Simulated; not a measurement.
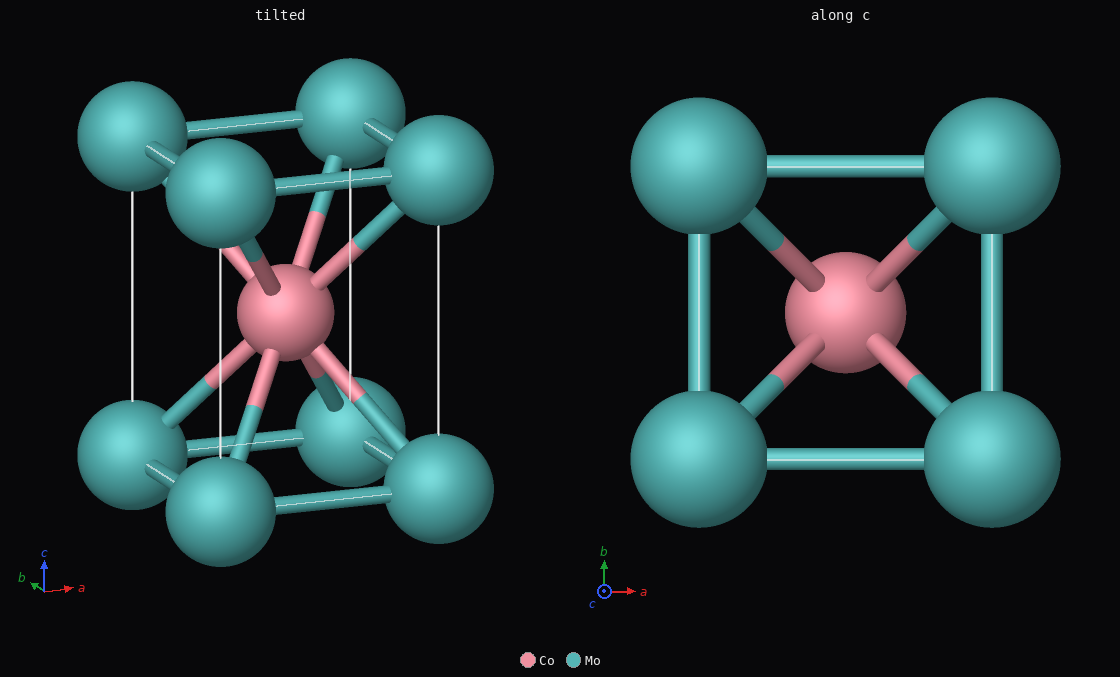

The figure gives a ball-and-stick picture of the atoms, viewed slightly off an axis and along the c axis. The edges of the conventional unit cell are marked. Cell: a = 2.64 Å, b = 2.64 Å, c = 3.71 Å, α = 90.00°, β = 90.00°, γ = 90.00°.

It goes back to a structure type filled with these elements by a generator (whether the compound takes this form wasn't checked). Earlier steps of the study may have refined or changed the cell and positions. It went into a calculation with the program.

Describe the crystal.

Answer. Formula: CoMo. The lattice is primitive tetragonal and the space group P4/mmm (No. 123). The arrangement is known as CuAu (L1₀) type. Counting shared atoms by their share gives 1 Co, 1 Mo, or 2 atoms. Each Co atom is coordinated by eight Mo and four Co in a cuboctahedral arrangement (about 2.6 Å to Mo, 2.6 Å to Co). Each Mo atom is coordinated by eight Co and four Mo in a cuboctahedral arrangement (about 2.6 Å to Co, 2.6 Å to Mo). The bonds build a three-dimensional framework.

Electronic-structure method: DFT LDA, scalar-relativistic, plane waves, PAW. Parameters: plane waves up to 420 eV, k-points on a 20×20×16 grid, Gaussian smearing of 0.1 eV, no spin polarisation (a spin-restricted run, not always the ground state).

Is the electronic structure metallic or gapped?

Answer. A metal: bands cross the Fermi level.

State the Bader charges by element.

Answer. Co -0.40 e; Mo +0.40 e.

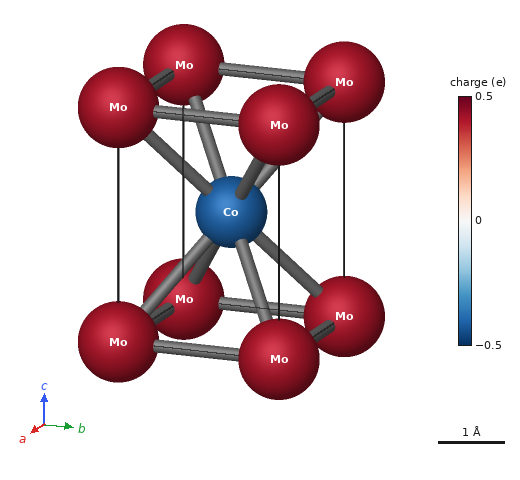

The atoms coloured by those charges. The run's cell of 2 atoms is drawn.

Can this geometry be taken as optimised?

Answer. No. All forces vanish to within 0.01 eV/Å. The pressure is -15.2 GPa, so the cell would contract.

Timing: the LDA single point behind this (2 atoms in its input) took 47 s of wall time on one thread of Intel Xeon at 2.7 GHz, with a peak memory of 0.65 GiB. Launch command: `dft run input.yaml --threads 1 --pin off --max-ram 2560MiB --backend cpu --events-out ev --progress --plain --runs-dir out`. The host was shared, and the program was a development build.
